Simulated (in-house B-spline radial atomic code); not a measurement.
**Po⁵²⁺: Hartree-Fock with and without relativity**

Aim: what relativity does to the energy, levels and radii of Po⁵²⁺.

The numbers are computed with in-house B-spline radial atomic code version 1 (Hartree-Fock averaged over the configuration, non-relativistic (point nucleus) and Dirac-Coulomb (finite nucleus); spherical all-electron atom at the radial basis limit), except any that are marked as measured or tabulated.

## 1. Starting point

| Property | Result |
| --- | --- |
| element | polonium (Z = 84) |
| charge | +52 |
| electrons | 32 |
| configuration | [Ar] 3d10 4s2 4p2 |
| nucleus | point (non-relativistic run); Fermi, rms radius 5.563 fm (Dirac runs) |

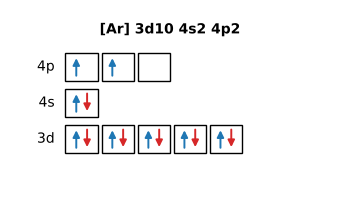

The shells outside the core, filled by Hund's rule for the drawing.

The boxes draw the filling by Hund's rule, which heavy ions in jj coupling don't follow; these runs average over all states of the configuration.

## 2. Non-relativistic run

Settings, as recorded:

```ini
Z = 84
electrons = 32.0
configuration = [Ar] 3d10 4s2 4p2
hamiltonian = nr
method = hf
spin_polarised = False
```

## 3. Dirac-Coulomb run

Settings, as recorded:

```ini
Z = 84
electrons = 32.0
configuration = [Ar] 3d10 4s2 4p2
hamiltonian = dirac
method = hf
spin_polarised = False
nucleus = fermi
rms_radius = 5.5628
mass_number = 209
atomic_mass = 208.982430361
speed_of_light = 137.035999084
```

## 4. Dirac-Coulomb run in the lowest jj configuration, 1s2 2s2 2p6 3s2 3p6 3d10 4s2 4p-2

In configurations, a minus sign after the shell means j = l − 1/2 and a plus sign j = l + 1/2; the count of electrons follows.

The settings differ from step 3 so:

```diff
@@ -2,3 +2,3 @@
 electrons = 32.0
-configuration = [Ar] 3d10 4s2 4p2
+configuration = 1s2 2s2 2p6 3s2 3p6 3d10 4s2 4p-2
 hamiltonian = dirac
```

How much does each shell's level and mean radius change with the Dirac Hamiltonian, and the total energy?

The runs gave:

Levels and radii; the Dirac values are averaged over j with the occupations as weights.

| shell | ε non-rel. (eV) | ε Dirac (eV) | <r> non-rel. (bohr) | <r> Dirac (bohr) | change of <r> (%) |
| --- | --- | --- | --- | --- | --- |
| 1s | -86537.1 | -96621.3 | 0.01801 | 0.01554 | -13.74 |
| 2s | -17142.8 | -19912.9 | 0.07548 | 0.06452 | -14.51 |
| 2p | -16616.5 | -17584.2 | 0.06379 | 0.05894 | -7.61 |
| 3s | -6168.64 | -6918.79 | 0.1852 | 0.1649 | -10.95 |
| 3p | -5922.38 | -6227.35 | 0.1761 | 0.1659 | -5.78 |
| 3d | -5482.18 | -5488.20 | 0.1530 | 0.1508 | -1.45 |
| 4s | -3057.56 | -3326.96 | 0.3595 | 0.3294 | -8.37 |
| 4p | -2956.44 | -3074.48 | 0.3543 | 0.3389 | -4.36 |

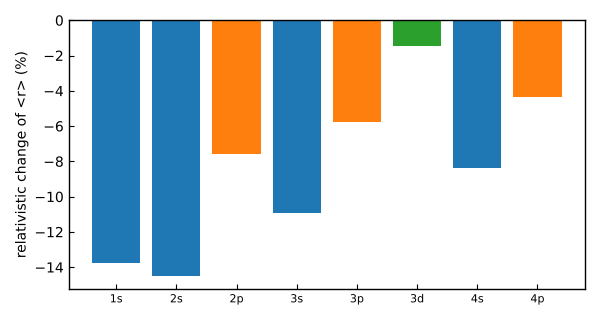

Change of each shell's mean radius through relativity; one colour for each l.

Relativity and the finite nucleus together change the total energy by -1536.92 hartree (-8.2 %). The first-order mass-velocity and Darwin terms of the non-relativistic run add up to -1238.83 hartree, 81 % of it. The strongest contraction, averaged over j, is that of 2s (-14.51 %). Spin-orbit coupling splits the 4p level by 194.13 eV and the 2p level by 2468.65 eV. The lowest jj configuration lies 255.15 eV below the average over the whole configuration. Breit terms add 25.1 hartree and QED terms 18.3 hartree.

Time and hardware: 3 timed runs behind this needed 0.04 to 0.66 s of wall time each, on one thread (processor not recorded).
